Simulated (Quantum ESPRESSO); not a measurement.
# Structure of Nb₄GaSe₈

Nb₄GaSe₈, cubic, space group F4̄3m (No. 216), with a = 10.366 Å. Cell and atoms were relaxed with PBEsol in Quantum ESPRESSO.

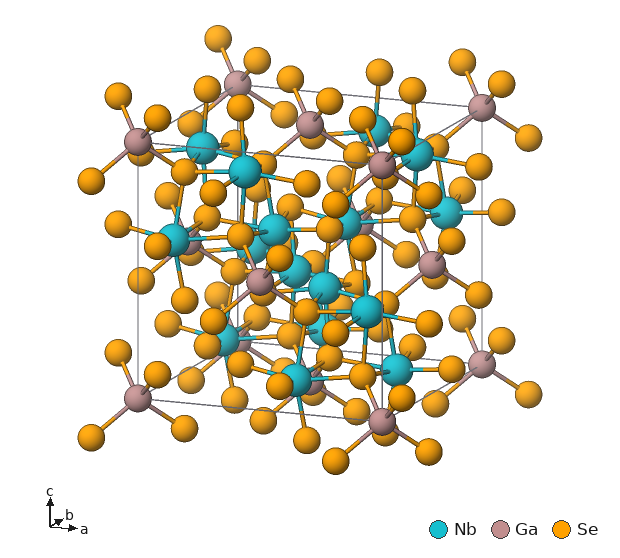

Thin lines mark the conventional cell. Atoms beyond the cell are drawn where they complete the neighbours of those inside.

## Read from the plot

1. How many Se atoms surround each Nb, and how far away?
2. By how many Se atoms is Ga surrounded, and in which shape?

## Answers

1. Six Se, three at 2.52 Å and three at 2.75 Å.
2. Four Se, at the corners of a regular tetrahedron, 2.43 Å away.

The run (Quantum ESPRESSO's pw.x, cell relaxation, PBEsol, Nb4GaSe8, 13 atoms, k-mesh 4×4×4, cutoff 1170.1 eV) took 27 min on 4 MPI ranks of Arm Neoverse V1, shared host.

[This study's Quantum ESPRESSO runs used version 7.5.]
